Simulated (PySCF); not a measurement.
**C2H6O (dimethyl ether): HF/def2-SVP**

Wanted: a geometry optimisation of C2H6O (dimethyl ether). Input form: a Python script.

The results are computed with PySCF 2.14.0.

1 further run of the same task is left out (set aside as unsound or not needed).

**What was measured.**

From NIST CCCBDB, for the gas: dipole moment 1.3 D.

The results are compared with them further down.

### 1 The molecule

C2H6O has 9 atoms, charge 0, and is taken as a singlet. As SMILES, `COC`. The shape is that of a PBE0-D4/def2-TZVP optimisation. The run starts from this shape.

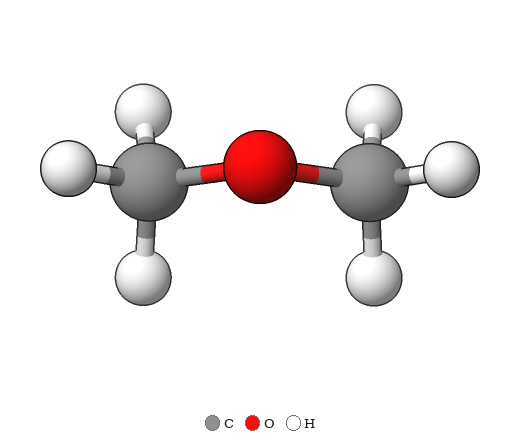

The structure, seen from a chosen angle (carbon grey, oxygen red, hydrogen white).

### 2 A structure relaxation at HF/def2-SVP

input.py

```python
from pyscf import gto
from pyscf.geomopt.geometric_solver import kernel as optimise

molecule = gto.M(
    atom='''
C     -0.413190     0.872670    -0.645330
O      0.563380    -0.127830    -0.595980
C      0.479050    -0.887610     0.575660
H     -1.427650     0.449000    -0.618190
H     -0.283130     1.417120    -1.580990
H     -0.312930     1.577090     0.193180
H     -0.493490    -1.394000     0.659910
H      1.266920    -1.640470     0.540090
H      0.621040    -0.265980     1.471640
''',
    max_memory=1860,
    spin=0,
    verbose=3,
    basis='def2-svp',
)

mf = molecule.RHF()
mf.conv_tol = 1e-10
converged, mol_eq = optimise(mf, maxsteps=60, convergence_set='GAU_TIGHT')
print('converged:', converged)
print(mol_eq.tostring())

mf.reset(mol_eq)
molecule = mol_eq
mf.kernel()
if not mf.converged:
    mf = mf.newton().run(mf.mo_coeff, mf.mo_occ)
energy = mf.e_tot
print('E = %.10f Eh' % energy)
```

On the command line:

```bash
$ OMP_NUM_THREADS=1 python input.py
```

Output:

```text
convergence_set           GAU_TIGHT
maxiter                   60
----------------------------------------------------------
Custom engine selected.
Bonds will be generated from interatomic distances less than 1.20 times sum of covalent radii
27 internal coordinates being used (instead of 27 Cartesians)
Internal coordinate system (atoms numbered from 1):
Distance 1-2
Distance 1-4
Distance 1-5
Distance 1-6
Distance 2-3
Distance 3-7
Distance 3-8
Distance 3-9
Angle 2-1-4
Angle 2-1-5
Angle 2-1-6
Angle 4-1-5
Angle 4-1-6
Angle 5-1-6
Angle 1-2-3
Angle 2-3-7
Angle 2-3-8
Angle 2-3-9
Angle 7-3-8
Angle 7-3-9
Angle 8-3-9
Dihedral 4-1-2-3
Dihedral 5-1-2-3
Dihedral 6-1-2-3
Dihedral 1-2-3-7
Dihedral 1-2-3-8
Dihedral 1-2-3-9
Translation-X 1-9
Translation-Y 1-9
Translation-Z 1-9
Rotation-A 1-9
Rotation-B 1-9
Rotation-C 1-9
> ===== Optimization Info: ====
> Job type: Energy minimization
> Maximum number of optimization cycles: 60
> Initial / maximum trust radius (Angstrom): 0.100 / 0.300
> Convergence Criteria:
> Will converge when all 5 criteria are reached:
>  |Delta-E| < 1.00e-06
>  RMS-Grad  < 1.00e-05
>  Max-Grad  < 1.50e-05
>  RMS-Disp  < 4.00e-05
>  Max-Disp  < 6.00e-05
> === End Optimization Info ===

Geometry optimization cycle 1
Cartesian coordinates (Angstrom)
 Atom        New coordinates             dX        dY        dZ
   C  -0.413190   0.872670  -0.645330    0.000000  0.000000  0.000000
   O   0.563380  -0.127830  -0.595980    0.000000  0.000000  0.000000
   C   0.479050  -0.887610   0.575660    0.000000  0.000000  0.000000
   H  -1.427650   0.449000  -0.618190    0.000000  0.000000  0.000000
   H  -0.283130   1.417120  -1.580990    0.000000  0.000000  0.000000
   H  -0.312930   1.577090   0.193180    0.000000 -0.000000  0.000000
   H  -0.493490  -1.394000   0.659910    0.000000  0.000000  0.000000
   H   1.266920  -1.640470   0.540090    0.000000  0.000000  0.000000
   H   0.621040  -0.265980   1.471640    0.000000  0.000000  0.000000

WARN: Mole.unit (angstrom) is changed to Bohr

converged SCF energy = -153.951741495826
--------------- RHF_Scanner gradients ---------------
         x                y                z
0 C    -0.0064386154     0.0039350126     0.0033758179
1 O     0.0133053318    -0.0030193360    -0.0140743129
2 C    -0.0036057851    -0.0016532299     0.0072490751
3 H    -0.0028243360    -0.0010201719     0.0004729297
4 H     0.0009742094     0.0002047012    -0.0016239463
5 H    -0.0000737814     0.0017641208     0.0024728492
6 H    -0.0027748327    -0.0011179508     0.0005390146
7 H     0.0014628103    -0.0007591740    -0.0009548837
8 H    -0.0000250011     0.0016660281     0.0025434564
----------------------------------------------
cycle 1: E = -153.951741496  dE = -153.952  norm(grad) = 0.0237712
Step    0 : Gradient = 7.924e-03/1.960e-02 (rms/max) Energy = -153.9517414958
Hessian Eigenvalues: 2.30000e-02 2.30000e-02 5.00000e-02 ... 3.47755e-01 4.57912e-01 4.57916e-01

Geometry optimization cycle 2
Cartesian coordinates (Angstrom)
 Atom        New coordinates             dX        dY        dZ
   C  -0.418262   0.881298  -0.650376   -0.005072  0.008628 -0.005046
   O   0.537906  -0.122063  -0.569049   -0.025474  0.005767  0.026931
   C   0.482559  -0.895891   0.582354    0.003509 -0.008281  0.006694
   H  -1.432809   0.469724  -0.633228   -0.005159  0.020724 -0.015038
   H  -0.274231   1.413537  -1.588158    0.008899 -0.003583 -0.007168
   H  -0.321929   1.593891   0.175412   -0.008999  0.016801 -0.017768
   H  -0.478966  -1.412079   0.671866    0.014524 -0.018079  0.011956
   H   1.273974  -1.640485   0.530410    0.007054 -0.000015 -0.009680
   H   0.631758  -0.287943   1.480760    0.010718 -0.021963  0.009120
converged SCF energy = -153.95235193212
--------------- RHF_Scanner gradients ---------------
         x                y                z
0 C    -0.0028034906     0.0035797740    -0.0011269813
1 O     0.0008785806    -0.0001984687    -0.0009267631
2 C     0.0005691771    -0.0030736701     0.0034875807
3 H     0.0009710465    -0.0002914670     0.0000778299
4 H    -0.0002585350     0.0001560106     0.0001373732
5 H     0.0003981440    -0.0008717674    -0.0003400319
6 H     0.0004823772     0.0006719116    -0.0005909363
7 H    -0.0001463564    -0.0000643855     0.0002906734
8 H    -0.0000909434     0.0000920626    -0.0010087447
----------------------------------------------
cycle 2: E = -153.952351932  dE = -0.000610436  norm(grad) = 0.00706435
Step    1 : Displace = 2.277e-02/3.752e-02 (rms/max) Trust = 1.000e-01 (=) Grad = 2.355e-03/4.684e-03 (rms/max) E (change) = -153.9523519321 (-6.104e-04) Quality = 1.003
Hessian Eigenvalues: 2.30000e-02 2.30000e-02 5.00000e-02 ... 3.55938e-01 4.02627e-01 4.57914e-01

Geometry optimization cycle 3
Cartesian coordinates (Angstrom)
 Atom        New coordinates             dX        dY        dZ
   C  -0.417124   0.878417  -0.647945    0.001138 -0.002882  0.002431
   O   0.536051  -0.121650  -0.567098   -0.001855  0.000413  0.001951
   C   0.480702  -0.892846   0.580683   -0.001857  0.003044 -0.001671
   H  -1.434864   0.472320  -0.634267   -0.002055  0.002596 -0.001039
   H  -0.268501   1.407047  -1.586957    0.005730 -0.006490  0.001201
   H  -0.323877   1.596596   0.174504   -0.001948  0.002705 -0.000908
   H  -0.478489  -1.414458   0.674340    0.000477 -0.002378  0.002474
   H   1.273717  -1.635229   0.523432   -0.000258  0.005257 -0.006978
   H   0.632386  -0.290207   1.483299    0.000628 -0.002264  0.002539
converged SCF energy = -153.952392953559
--------------- RHF_Scanner gradients ---------------
         x                y                z
0 C    -0.0005328702     0.0000742944     0.0006282919
1 O     0.0002095631    -0.0000470686    -0.0002208515
2 C    -0.0005865681     0.0001791950     0.0005549759
3 H     0.0002996823     0.0000932211    -0.0001192547
4 H     0.0002864156    -0.0004228313     0.0001935242
5 H     0.0000595018    -0.0001497864    -0.0002945554
6 H     0.0003137687     0.0000653371    -0.0001002570
7 H    -0.0001228773     0.0003855473    -0.0003667624
8 H     0.0000733840    -0.0001779086    -0.0002751110
----------------------------------------------
cycle 3: E = -153.952392954  dE = -4.10214e-05  norm(grad) = 0.00158455
Step    2 : Displace = 5.155e-03/8.741e-03 (rms/max) Trust = 1.414e-01 (+) Grad = 5.282e-04/8.272e-04 (rms/max) E (change) = -153.9523929536 (-4.102e-05) Quality = 0.834
Hessian Eigenvalues: 2.30000e-02 2.30000e-02 5.00000e-02 ... 3.48639e-01 4.27680e-01 4.57914e-01

Geometry optimization cycle 4
Cartesian coordinates (Angstrom)
 Atom        New coordinates             dX        dY        dZ
   C  -0.416339   0.878288  -0.648852    0.000785 -0.000128 -0.000907
   O   0.537010  -0.121872  -0.568120    0.000959 -0.000223 -0.001022
   C   0.481551  -0.893089   0.579861    0.000849 -0.000243 -0.000822
   H  -1.434394   0.471585  -0.633594    0.000469 -0.000735  0.000674
   H  -0.270909   1.409709  -1.587317   -0.002408  0.002662 -0.000360
   H  -0.323600   1.595664   0.175070    0.000277 -0.000931  0.000567
   H  -0.478865  -1.413510   0.673886   -0.000376  0.000948 -0.000453
   H   1.273705  -1.637336   0.526360   -0.000012 -0.002107  0.002928
   H   0.631842  -0.289449   1.482695   -0.000543  0.000758 -0.000604
converged SCF energy = -153.952397729888
--------------- RHF_Scanner gradients ---------------
         x                y                z
0 C     0.0000535894    -0.0000511014    -0.0000026589
1 O    -0.0000214946     0.0000053065     0.0000233218
2 C     0.0000087298     0.0000365309    -0.0000638887
3 H    -0.0000265818     0.0000034984    -0.0000075770
4 H    -0.0000228761     0.0000397478    -0.0000244067
5 H    -0.0000039459     0.0000263982     0.0000084489
6 H    -0.0000135060    -0.0000222777     0.0000099910
7 H     0.0000171696    -0.0000385960     0.0000302604
8 H     0.0000089156     0.0000004933     0.0000265092
----------------------------------------------
cycle 4: E = -153.95239773  dE = -4.77633e-06  norm(grad) = 0.000143307
Step    3 : Displace = 1.997e-03/3.607e-03 (rms/max) Trust = 2.000e-01 (+) Grad = 4.777e-05/7.411e-05 (rms/max) E (change) = -153.9523977299 (-4.776e-06) Quality = 0.941
Hessian Eigenvalues: 2.29998e-02 2.30000e-02 5.00000e-02 ... 3.49308e-01 4.34584e-01 4.57914e-01

Geometry optimization cycle 5
Cartesian coordinates (Angstrom)
 Atom        New coordinates             dX        dY        dZ
   C  -0.416357   0.878264  -0.648800   -0.000018 -0.000024  0.000052
   O   0.537032  -0.121881  -0.568149    0.000022 -0.000009 -0.000029
   C   0.481506  -0.893052   0.579875   -0.000045  0.000038  0.000014
   H  -1.434326   0.471451  -0.633500    0.000069 -0.000135  0.000094
   H  -0.270801   1.409571  -1.587249    0.000108 -0.000137  0.000067
   H  -0.323549   1.595509   0.175177    0.000050 -0.000155  0.000106
   H  -0.478938  -1.413355   0.673810   -0.000073  0.000155 -0.000076
   H   1.273663  -1.637209   0.526229   -0.000042  0.000127 -0.000131
   H   0.631771  -0.289309   1.482597   -0.000072  0.000140 -0.000098
converged SCF energy = -153.952397759531
--------------- RHF_Scanner gradients ---------------
         x                y                z
0 C    -0.0000007312    -0.0000006657     0.0000017385
1 O    -0.0000052629     0.0000015536     0.0000061067
2 C    -0.0000018120     0.0000008610     0.0000003840
3 H     0.0000025286    -0.0000027391    -0.0000002385
4 H    -0.0000000267     0.0000007023    -0.0000013662
5 H     0.0000031028    -0.0000022270    -0.0000001743
6 H     0.0000003515     0.0000015406    -0.0000034490
7 H     0.0000011081    -0.0000010437     0.0000000789
8 H     0.0000007420     0.0000020181    -0.0000030802
----------------------------------------------
cycle 5: E = -153.95239776  dE = -2.96437e-08  norm(grad) = 1.1719e-05
Step    4 : Displace = 1.555e-04/1.945e-04 (rms/max) Trust = 2.828e-01 (+) Grad = 3.906e-06/8.210e-06 (rms/max) E (change) = -153.9523977595 (-2.964e-08) Quality = 0.953
Hessian Eigenvalues: 2.29833e-02 2.30000e-02 5.00000e-02 ... 3.47791e-01 4.53918e-01 4.57914e-01

Geometry optimization cycle 6
Cartesian coordinates (Angstrom)
 Atom        New coordinates             dX        dY        dZ
   C  -0.416364   0.878274  -0.648808   -0.000007  0.000009 -0.000008
   O   0.537024  -0.121882  -0.568145   -0.000008 -0.000001  0.000005
   C   0.481512  -0.893061   0.579884    0.000006 -0.000010  0.000009
   H  -1.434346   0.471489  -0.633528   -0.000020  0.000038 -0.000028
   H  -0.270782   1.409570  -1.587256    0.000020 -0.000001 -0.000006
   H  -0.323582   1.595535   0.175159   -0.000033  0.000025 -0.000017
   H  -0.478922  -1.413380   0.673850    0.000016 -0.000025  0.000040
   H   1.273670  -1.637211   0.526212    0.000008 -0.000002 -0.000018
   H   0.631790  -0.289344   1.482622    0.000019 -0.000035  0.000025
converged SCF energy = -153.952397759966
--------------- RHF_Scanner gradients ---------------
         x                y                z
0 C    -0.0000013453     0.0000008888     0.0000005134
1 O     0.0000018703    -0.0000002125    -0.0000016722
2 C    -0.0000007716    -0.0000006449     0.0000013814
3 H     0.0000001503     0.0000006438    -0.0000001660
4 H     0.0000000252    -0.0000005531     0.0000004640
5 H    -0.0000002351     0.0000002310    -0.0000006555
6 H     0.0000005896    -0.0000002307     0.0000003014
7 H    -0.0000003937     0.0000005679    -0.0000001716
8 H     0.0000001104    -0.0000006903     0.0000000051
----------------------------------------------
cycle 6: E = -153.95239776  dE = -4.34596e-10  norm(grad) = 3.89034e-06
Step    5 : Displace = 3.443e-05/5.199e-05 (rms/max) Trust = 3.000e-01 (+) Grad = 1.297e-06/2.518e-06 (rms/max) E (change) = -153.9523977600 (-4.346e-10) Quality = 0.831
Hessian Eigenvalues: 2.29833e-02 2.30000e-02 5.00000e-02 ... 3.47791e-01 4.53918e-01 4.57914e-01
Converged! =D

converged: True
C          -0.41636423        0.87827374       -0.64880829
O           0.53702427       -0.12188206       -0.56814458
C           0.48151191       -0.89306137        0.57988362
H          -1.43434621        0.47148905       -0.63352787
H          -0.27078164        1.40957031       -1.58725564
H          -0.32358212        1.59553484        0.17515939
H          -0.47892208       -1.41338003        0.67384958
H           1.27367033       -1.63721064        0.52621185
H           0.63178977       -0.28934385        1.48262194
converged SCF energy = -153.952397759966
E = -153.9523977600 Eh
```

Wall time 21 s (1 thread of Arm Neoverse N1, shared host); peak memory 0.16 GiB.

The path in brief:

```csv
step,energy from the first frame kept (eV),largest force (eV/Å)
0,0.0000,1.0080
1,-0.0166,0.2409
2,-0.0177,0.0425
3,-0.0179,0.0038
4,-0.0179,0.0004
5,-0.0179,0.0001
```

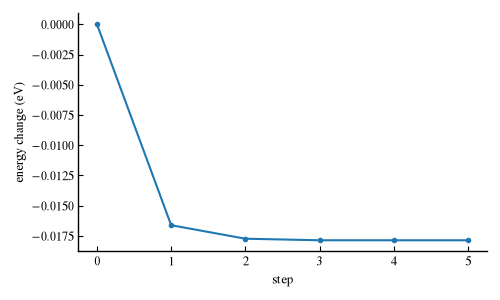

Energy along the run.

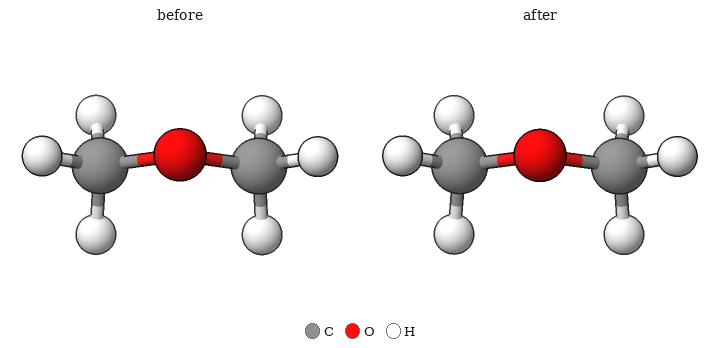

Before and after, at one scale.

After the run. Bond lengths: C1–O2 1.384 Å, O2–C3 1.384 Å, C1–H4 1.096 Å, C1–H5 1.088 Å, C1–H6 1.096 Å, C3–H7 1.096 Å, C3–H8 1.088 Å, C3–H9 1.096 Å. Some angles: C1–O2–C3 115.0°, O2–C1–H4 111.8°, O2–C1–H5 108.1°, O2–C1–H6 111.8°, O2–C3–H7 111.8°, O2–C3–H8 108.1°, O2–C3–H9 111.8°, H4–C1–H5 108.5°, H4–C1–H6 108.1°, H5–C1–H6 108.5°.

### 3 Outcome

At HF/def2-SVP:

```
               quantity          value
total energy at the end  -153.95240 Eh
          dipole moment         1.46 D
            HOMO energy      -11.41 eV
            LUMO energy        4.88 eV
          HOMO–LUMO gap       16.28 eV
```

What this shows: At the final geometry: Bond lengths: C1–O2 1.384 Å, O2–C3 1.384 Å, C1–H4 1.096 Å, C1–H5 1.088 Å, C1–H6 1.096 Å, C3–H7 1.096 Å, C3–H8 1.088 Å, C3–H9 1.096 Å. Some angles: C1–O2–C3 115.0°, O2–C1–H4 111.8°, O2–C1–H5 108.1°, O2–C1–H6 111.8°, O2–C3–H7 111.8°, O2–C3–H8 108.1°, O2–C3–H9 111.8°, H4–C1–H5 108.5°, H4–C1–H6 108.1°, H5–C1–H6 108.5°. The optimisation took 5 steps and changed the energy by -0.018 eV. Mulliken charges run from -0.57 on O2 to +0.24 on C1; they depend strongly on the basis. The measured dipole moment is 1.30 D (NIST CCCBDB); the computed value is 0.16 D (12 %) too high.
